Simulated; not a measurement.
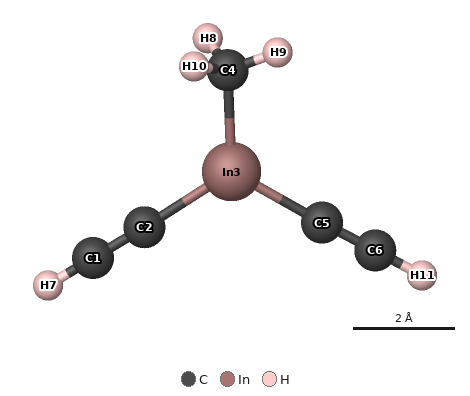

Figure 1. The input geometry (ball-and-stick view, seen at a tilt; atoms are numbered from 1 in the order of the input). Sticks mark near contacts. Bond lengths as drawn: C–C 1.21 Å, C–H 1.07 to 1.09 Å and C–In 2.09 to 2.13 Å.

## Molecular dynamics, with input and output: C5H5In

The run: molecular dynamics of C5H5In, SMILES C#[C][In]([CH3])[C]#C. Method and program: RKS PBE/def2-SVP.

The geometry comes from this level: PBE0-D4/def2-TZVP. Figures and captions count atoms from 1; the log counts them from 0 in places.

## Input
```yaml
crystal:
  periodic: [false, false, false]
  atoms:
    - {symbol: C, position_ang: [2.774629, -0.418036, -1.666768]}
    - {symbol: C, position_ang: [1.743559, -0.261028, -1.054084]}
    - {symbol: In, position_ang: [-0.009037, -0.001840, 0.058730]}
    - {symbol: C, position_ang: [-0.053935, -0.262713, 2.173870]}
    - {symbol: C, position_ang: [-1.701407, 0.523192, -1.052280]}
    - {symbol: C, position_ang: [-2.700277, 0.827377, -1.662859]}
    - {symbol: H, position_ang: [3.678922, -0.554401, -2.215465]}
    - {symbol: H, position_ang: [0.108151, -1.315505, 2.411947]}
    - {symbol: H, position_ang: [-1.012994, 0.052473, 2.582071]}
    - {symbol: H, position_ang: [0.748103, 0.315146, 2.634672]}
    - {symbol: H, position_ang: [-3.575704, 1.095344, -2.209834]}
basis:
  gaussian: {orbitals: def2-SVP}
hamiltonian: {xc: {name: PBE}}
md: {timestep: 0.5 fs, n_steps: 30, ensemble: nvt_langevin, temperature: 1500, initial_velocities: maxwell_boltzmann, friction: 0.01, seed: 555}
```

Run as:
```bash
dft run in.yaml --threads 4 --pin off --events-out ev --progress --plain --max-ram 10444MiB
```

## What the program printed
```
Functional definition: PBE
  name "PBE"
  cite "Perdew, Burke & Ernzerhof, Phys. Rev. Lett. 77, 3865 (1996) doi:10.1103/PhysRevLett.77.3865"
  parent pbe
  parameter kappa = 0.804
  parameter beta = 0.06672455060314922
  exchange = pbe_x(kappa = kappa, mu = beta*pi^2/3)
  correlation = pbe_c(beta = beta)
1396 factors; their error is unknown
mean field evaluation 1: about -10405.3916 eV, gradient 8.4e1 eV
mean field evaluation 2: about -10370.0189 eV, gradient 1.3e2 eV
mean field evaluation 4: about -10423.1085 eV, gradient 2.7e1 eV
mean field evaluation 8: about -10424.9286 eV, gradient 8.5e-2 eV
mean field evaluation 16: about -10424.8904 eV, gradient 1.1e-4 eV
mean field -10424.89040832 eV, -383.1076562611 hartree, gradient 1.9e-5 eV, S^2 0.000000; 0 other end points of the search recorded, 0 dependent functions left out
the calculation of the forces begins
reference -10424.89045799 eV, -383.1076580867 hartree; 28, 28 occupied and 93, 93 virtual orbitals, 1396 factors
md step     0: t =     0.00 fs  T =  1363.6 K  F+E_penalty+E_count = -10424.89040832 eV  E_kin = 1.938900 eV  (29 SCF iters)
these checks for a lower state are left out or cut short: starts, cluster_reference, orbital_swaps, neighbouring_geometries, increment
1396 factors; their error is unknown
mean field -10424.81219205 eV, -383.1047818665 hartree, gradient 1.8e-5 eV, S^2 0.000000; 0 other end points of the search recorded, 0 dependent functions left out
the calculation of the forces begins
reference -10424.81224142 eV, -383.1047836807 hartree; 28, 28 occupied and 93, 93 virtual orbitals, 1396 factors
md step     1: t =     0.50 fs  T =  1252.1 K  F+E_penalty+E_count = -10424.81219205 eV  E_kin = 1.780378 eV  (32 SCF iters)
[... from here on the SCF iterations and repeated set-up lines of each step are left out, up to the last step ...]
md step     2: t =     1.00 fs  T =  1174.3 K  F+E_penalty+E_count = -10424.65935671 eV  E_kin = 1.669673 eV  (32 SCF iters)
md step     3: t =     1.50 fs  T =  1042.6 K  F+E_penalty+E_count = -10424.46579718 eV  E_kin = 1.482414 eV  (32 SCF iters)
md step     4: t =     2.00 fs  T =   948.7 K  F+E_penalty+E_count = -10424.28321313 eV  E_kin = 1.348928 eV  (31 SCF iters)
md step     5: t =     2.50 fs  T =   811.6 K  F+E_penalty+E_count = -10424.16160138 eV  E_kin = 1.153978 eV  (31 SCF iters)
md step     6: t =     3.00 fs  T =   835.3 K  F+E_penalty+E_count = -10424.11077510 eV  E_kin = 1.187688 eV  (31 SCF iters)
md step     7: t =     3.50 fs  T =   879.0 K  F+E_penalty+E_count = -10424.11480746 eV  E_kin = 1.249758 eV  (32 SCF iters)
md step     8: t =     4.00 fs  T =   835.3 K  F+E_penalty+E_count = -10424.14486820 eV  E_kin = 1.187657 eV  (32 SCF iters)
md step     9: t =     4.50 fs  T =   828.4 K  F+E_penalty+E_count = -10424.17963921 eV  E_kin = 1.177905 eV  (32 SCF iters)
md step    10: t =     5.00 fs  T =   935.8 K  F+E_penalty+E_count = -10424.21698568 eV  E_kin = 1.330580 eV  (32 SCF iters)
md step    11: t =     5.50 fs  T =   976.5 K  F+E_penalty+E_count = -10424.24741588 eV  E_kin = 1.388485 eV  (32 SCF iters)
md step    12: t =     6.00 fs  T =   908.5 K  F+E_penalty+E_count = -10424.26510771 eV  E_kin = 1.291743 eV  (32 SCF iters)
md step    13: t =     6.50 fs  T =   900.1 K  F+E_penalty+E_count = -10424.27525680 eV  E_kin = 1.279791 eV  (32 SCF iters)
md step    14: t =     7.00 fs  T =  1014.0 K  F+E_penalty+E_count = -10424.27567952 eV  E_kin = 1.441745 eV  (31 SCF iters)
md step    15: t =     7.50 fs  T =  1029.0 K  F+E_penalty+E_count = -10424.25012752 eV  E_kin = 1.463088 eV  (32 SCF iters)
md step    16: t =     8.00 fs  T =   956.1 K  F+E_penalty+E_count = -10424.18494947 eV  E_kin = 1.359478 eV  (32 SCF iters)
md step    17: t =     8.50 fs  T =   874.4 K  F+E_penalty+E_count = -10424.09461029 eV  E_kin = 1.243227 eV  (33 SCF iters)
md step    18: t =     9.00 fs  T =   807.1 K  F+E_penalty+E_count = -10424.00529627 eV  E_kin = 1.147587 eV  (30 SCF iters)
md step    19: t =     9.50 fs  T =   717.8 K  F+E_penalty+E_count = -10423.94336676 eV  E_kin = 1.020572 eV  (33 SCF iters)
md step    20: t =    10.00 fs  T =   702.2 K  F+E_penalty+E_count = -10423.93094713 eV  E_kin = 0.998472 eV  (33 SCF iters)
md step    21: t =    10.50 fs  T =   698.2 K  F+E_penalty+E_count = -10423.97611201 eV  E_kin = 0.992756 eV  (33 SCF iters)
md step    22: t =    11.00 fs  T =   823.4 K  F+E_penalty+E_count = -10424.06330952 eV  E_kin = 1.170825 eV  (32 SCF iters)
md step    23: t =    11.50 fs  T =   869.2 K  F+E_penalty+E_count = -10424.14997845 eV  E_kin = 1.235861 eV  (32 SCF iters)
md step    24: t =    12.00 fs  T =   962.1 K  F+E_penalty+E_count = -10424.22355283 eV  E_kin = 1.368021 eV  (31 SCF iters)
md step    25: t =    12.50 fs  T =  1060.0 K  F+E_penalty+E_count = -10424.28532263 eV  E_kin = 1.507118 eV  (32 SCF iters)
md step    26: t =    13.00 fs  T =  1089.3 K  F+E_penalty+E_count = -10424.31173289 eV  E_kin = 1.548871 eV  (32 SCF iters)
md step    27: t =    13.50 fs  T =  1031.3 K  F+E_penalty+E_count = -10424.29714446 eV  E_kin = 1.466374 eV  (32 SCF iters)
md step    28: t =    14.00 fs  T =  1046.6 K  F+E_penalty+E_count = -10424.26339239 eV  E_kin = 1.488090 eV  (32 SCF iters)
md step    29: t =    14.50 fs  T =   979.4 K  F+E_penalty+E_count = -10424.22857167 eV  E_kin = 1.392548 eV  (32 SCF iters)
these checks for a lower state are left out or cut short: starts, cluster_reference, orbital_swaps, neighbouring_geometries, increment
1396 factors; their error is unknown
mean field -10424.19397973 eV, -383.0820629828 hartree, gradient 1.2e-5 eV, S^2 0.000000; 0 other end points of the search recorded, 0 dependent functions left out
the calculation of the forces begins
reference -10424.19402935 eV, -383.0820648059 hartree; 28, 28 occupied and 93, 93 virtual orbitals, 1396 factors
1396 factors; their error is unknown
mean field evaluation 256: about -10424.1431 eV, gradient 5.9e0 eV
mean field -10424.19397973 eV, -383.0820629827 hartree, gradient 1.2e-5 eV, S^2 0.000000; 1 other end points of the search recorded, 0 dependent functions left out
the calculation of the forces begins
reference -10424.19402935 eV, -383.0820648059 hartree; 28, 28 occupied and 93, 93 virtual orbitals, 1396 factors
md step    30: t =    15.00 fs  T =   865.6 K  F+E_penalty+E_count = -10424.19397973 eV  E_kin = 1.230789 eV  (30 SCF iters)
```

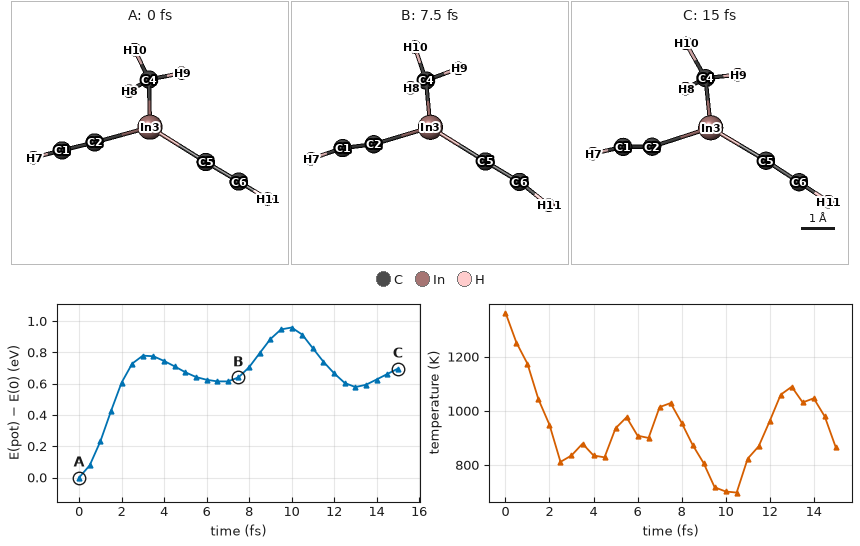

Figure 2. Frames of the molecular dynamics (ball-and-stick, seen at a tilt) above the curves, on which the letters mark them. The trajectory kept here has 31 frames over 15 fs. The temperature starts at 1364 K, ranges from 698 to 1364 K and averages 907 K over the second half. The potential energy ends 0.696 eV above its first value. After an unweighted best fit of the last frame on the first, the root-mean-square displacement is 0.16 Å, and C2 has moved furthest (0.26 Å).

```
Total energy: -10424.19402935 eV, -383.0820648059 hartree
Atom 0 at     2.700059    -0.345883    -1.691205 Å, force     0.707804    -0.852765    -0.560994 eV/Å
Atom 1 at     1.638801    -0.533123    -1.082095 Å, force     0.515031     0.456411    -0.422601 eV/Å
Atom 2 at    -0.027021     0.011893     0.040687 Å, force     0.388227    -0.492806     0.929396 eV/Å
Atom 3 at     0.136102    -0.359029     2.203562 Å, force     4.121871    -1.236578     0.909421 eV/Å
Atom 4 at    -1.694472     0.680591    -0.994749 Å, force     0.755306    -0.083253     0.449871 eV/Å
Atom 5 at    -2.780215     0.884760    -1.509149 Å, force    -1.344548     0.107286    -0.488278 eV/Å
Atom 6 at     3.631614    -0.485910    -2.279097 Å, force    -0.670282     0.406500     0.491607 eV/Å
Atom 7 at     0.259773    -1.495361     2.517884 Å, force    -0.132017     1.727083    -0.952257 eV/Å
Atom 8 at    -0.809934    -0.076865     2.570686 Å, force    -1.509093     0.954322     1.264243 eV/Å
Atom 9 at     1.149416     0.183201     2.763353 Å, force    -2.966569    -1.106267    -1.550597 eV/Å
Atom 10 at    -3.776412     1.003943    -1.923023 Å, force     0.134272     0.120067    -0.069811 eV/Å
Dipole moment:    -0.103644     0.020294     0.172728 e Å
```

## Trajectory as extended XYZ (Å, eV, eV/Å), 9 of the 31 frames kept, from step=0 to step=30
```
11
Properties=species:S:1:pos:R:3:forces:R:3 step=0 time_fs=0.0 energy=-10424.89041 temperature=1363.6
C     2.7746   -0.4180   -1.6668    1.4156  -0.2159  -0.8398
C     1.7436   -0.2610   -1.0541   -1.6584   0.2529   0.9815
In   -0.0090   -0.0018    0.0587    0.0001  -0.0011  -0.0011
C    -0.0539   -0.2627    2.1739   -0.0145   0.0365  -0.1706
C    -1.7014    0.5232   -1.0523    1.6107  -0.4902   0.9784
C    -2.7003    0.8274   -1.6629   -1.3730   0.4179  -0.8378
H     3.6789   -0.5544   -2.2155    0.5483  -0.0829  -0.3307
H     0.1082   -1.3155    2.4119    0.0865  -0.5460   0.1098
H    -1.0130    0.0525    2.5821   -0.5050   0.1651   0.2102
H     0.7481    0.3151    2.6347    0.4215   0.3009   0.2297
H    -3.5757    1.0953   -2.2098   -0.5319   0.1627  -0.3297
11
Properties=species:S:1:pos:R:3:forces:R:3 step=4 time_fs=2.0 energy=-10424.28321 temperature=948.7
C     2.7510   -0.4014   -1.6644    3.0358  -0.4063  -1.8594
C     1.7444   -0.3008   -1.0566   -4.6772   0.6202   2.8417
In   -0.0093    0.0011    0.0574    0.0681   0.0111  -0.3177
C    -0.0270   -0.2844    2.1443    2.8251  -0.1551   2.1844
C    -1.7066    0.5435   -1.0544    2.8888  -0.7882   1.7418
C    -2.7125    0.8356   -1.6336    0.1658  -0.0250   0.1254
H     3.6060   -0.5548   -2.2230    1.8403  -0.2159  -1.1335
H     0.1107   -1.3810    2.4594    0.0962   1.0360  -0.5009
H    -0.9231    0.0226    2.6301   -1.5703   0.4856   0.4055
H     0.8131    0.3548    2.7553   -1.4479  -1.4244  -1.5511
H    -3.5518    1.0365   -2.1432   -3.2246   0.8620  -1.9362
11
Properties=species:S:1:pos:R:3:forces:R:3 step=8 time_fs=4.0 energy=-10424.14487 temperature=835.3
C     2.7366   -0.3847   -1.6663    4.6697  -0.6250  -2.9789
C     1.7311   -0.3386   -1.0574   -5.1016   0.5522   3.1261
In   -0.0110    0.0039    0.0568    0.0672  -0.0191  -0.4023
C     0.0096   -0.3043    2.1258    1.8432   0.1522   4.1197
C    -1.7058    0.5601   -1.0476    3.0505  -0.7515   1.8195
C    -2.7212    0.8457   -1.6114   -2.5102   0.5045  -1.4474
H     3.5979   -0.5798   -2.2608    0.6746   0.0934  -0.3453
H     0.1021   -1.4012    2.5097    0.3126   1.2507  -0.8960
H    -0.8808   -0.0014    2.6981   -0.6872   0.2763  -0.3975
H     0.8431    0.3500    2.8278   -1.6051  -1.7280  -2.1917
H    -3.6265    0.9994   -2.1439   -0.7137   0.2942  -0.4062
11
Properties=species:S:1:pos:R:3:forces:R:3 step=11 time_fs=5.5 energy=-10424.24742 temperature=976.5
C     2.7336   -0.3747   -1.6703    4.5215  -0.8735  -2.9878
C     1.7126   -0.3662   -1.0538   -3.3415   0.3845   2.0231
In   -0.0139    0.0060    0.0561    0.0407  -0.0509  -0.2229
C     0.0405   -0.3143    2.1216    0.4234   0.4585   4.6812
C    -1.7017    0.5723   -1.0352    1.7503  -0.3599   1.0832
C    -2.7349    0.8530   -1.5976   -3.5048   0.4395  -2.0412
H     3.6322   -0.6037   -2.2902   -0.7979   0.4941   0.6600
H     0.1058   -1.3870    2.5320    0.3969   0.7839  -0.9544
H    -0.8660   -0.0074    2.7392    0.0447   0.0406  -1.0674
H     0.8226    0.3026    2.8344   -1.0180  -1.3107  -2.0507
H    -3.7094    0.9800   -2.1658    1.4848  -0.0061   0.8769
11
Properties=species:S:1:pos:R:3:forces:R:3 step=15 time_fs=7.5 energy=-10424.25013 temperature=1029.0
C     2.7378   -0.3651   -1.6794    1.4342  -1.0917  -1.1855
C     1.6747   -0.4057   -1.0464    0.9505   0.2840  -0.6114
In   -0.0175    0.0085    0.0536   -0.0894  -0.1112   0.3548
C     0.0783   -0.3272    2.1270   -2.1554   0.6403   3.2562
C    -1.6928    0.5843   -1.0159   -1.0510   0.4150  -0.4499
C    -2.7595    0.8644   -1.5829   -1.4533  -0.2982  -0.9013
H     3.6651   -0.6145   -2.3203   -1.6371   0.7320   1.2351
H     0.1095   -1.3436    2.5465    0.4312  -0.7478  -0.6547
H    -0.8532   -0.0109    2.7785    0.6450  -0.1170  -1.5984
H     0.7805    0.2060    2.7897    0.9123   0.2639  -0.5908
H    -3.7638    0.9529   -2.1544    2.0130   0.0307   1.1459
11
Properties=species:S:1:pos:R:3:forces:R:3 step=19 time_fs=9.5 energy=-10423.94337 temperature=717.8
C     2.7469   -0.3580   -1.6923   -3.1395  -1.0466   1.6428
C     1.6387   -0.4474   -1.0414    4.6957   0.4449  -2.8606
In   -0.0212    0.0096    0.0491   -0.1593  -0.2059   1.0633
C     0.1083   -0.3398    2.1443   -4.7567   0.3446   0.3521
C    -1.6822    0.5975   -1.0004   -3.4554   1.0485  -1.7151
C    -2.7815    0.8766   -1.5709    1.9793  -0.9886   1.0292
H     3.6404   -0.5928   -2.2999   -0.4506   0.4209   0.4062
H     0.1218   -1.3115    2.5615    0.4118  -2.3847  -0.2206
H    -0.8404   -0.0318    2.7852    0.8491   0.0193  -1.5632
H     0.7830    0.1305    2.7397    3.2858   2.1696   1.5109
H    -3.7591    0.9449   -2.0865    0.7399   0.1781   0.3550
11
Properties=species:S:1:pos:R:3:forces:R:3 step=22 time_fs=11.0 energy=-10424.06331 temperature=823.4
C     2.7455   -0.3538   -1.6973   -5.4734  -0.8875   3.1207
C     1.6246   -0.4768   -1.0449    5.5444   0.6263  -3.3532
In   -0.0233    0.0099    0.0467   -0.0567  -0.3015   1.3285
C     0.1217   -0.3475    2.1587   -3.2223   0.1645   0.7890
C    -1.6777    0.6115   -0.9918   -4.1781   1.2215  -2.0708
C    -2.7905    0.8839   -1.5594    4.3544  -1.2543   2.2612
H     3.6059   -0.5610   -2.2758    1.0859   0.0594  -0.6258
H     0.1405   -1.3435    2.5686    0.4117  -1.6351  -0.5101
H    -0.8214   -0.0565    2.7518    0.5221   0.3057  -1.0120
H     0.8572    0.1215    2.7402    2.0249   1.3858   0.6393
H    -3.7350    0.9451   -2.0280   -1.0129   0.3151  -0.5668
11
Properties=species:S:1:pos:R:3:forces:R:3 step=26 time_fs=13.0 energy=-10424.31173 temperature=1089.3
C     2.7281   -0.3469   -1.6958   -4.3232  -0.9830   2.4286
C     1.6251   -0.5090   -1.0585    4.1896   0.7430  -2.5550
In   -0.0254    0.0110    0.0442    0.1449  -0.4167   1.2338
C     0.1281   -0.3547    2.1789    2.0532  -0.5161   1.5709
C    -1.6834    0.6431   -0.9890   -2.7412   0.7784  -1.2880
C    -2.7902    0.8871   -1.5356    3.6256  -0.8847   1.8325
H     3.5994   -0.5238   -2.2683    1.0671   0.1126  -0.6045
H     0.1881   -1.4286    2.5623    0.2683   0.4975  -1.0152
H    -0.7880   -0.0773    2.6593   -1.1370   0.9263   0.5643
H     1.0262    0.1601    2.7691   -1.5556  -0.6107  -1.3425
H    -3.7342    0.9672   -1.9690   -1.5917   0.3533  -0.8250
11
Properties=species:S:1:pos:R:3:forces:R:3 step=30 time_fs=15.0 energy=-10424.19398 temperature=865.6
C     2.7001   -0.3459   -1.6912    0.7078  -0.8528  -0.5610
C     1.6388   -0.5331   -1.0821    0.5150   0.4564  -0.4226
In   -0.0270    0.0119    0.0407    0.3882  -0.4928   0.9294
C     0.1361   -0.3590    2.2036    4.1219  -1.2366   0.9094
C    -1.6945    0.6806   -0.9947    0.7553  -0.0833   0.4499
C    -2.7802    0.8848   -1.5091   -1.3445   0.1073  -0.4883
H     3.6316   -0.4859   -2.2791   -0.6703   0.4065   0.4916
H     0.2598   -1.4954    2.5179   -0.1320   1.7271  -0.9523
H    -0.8099   -0.0769    2.5707   -1.5091   0.9543   1.2642
H     1.1494    0.1832    2.7634   -2.9666  -1.1063  -1.5506
H    -3.7764    1.0039   -1.9230    0.1343   0.1201  -0.0698
```

## Key numbers

```tsv
quantity	value
outcome	finished
mean temperature over the second half	907 K
trajectory	30 steps, 15 fs
ensemble	nvt_langevin
temperature in the input	1500 K
time step	0.5 fs
potential energy (last step)	−10424.1940 eV
SCF solution under orbital rotations (last step)	stable
largest force (length of the vector) (last step)	4.398 eV/Å
dipole moment (last step)	0.97 D
hardware	4 threads of AMD EPYC, 23 GiB of memory available, shared host
wall time	30 s (CPU time 1.8 min)
peak memory	0.48 GiB
```

## Notes

So short a trajectory is not equilibrated. The logged temperature at the start can lie below the typed one, since it is counted over all degrees of freedom. The mean temperature stays far from the 1500 K of the thermostat over the second half: the run isn't equilibrated.
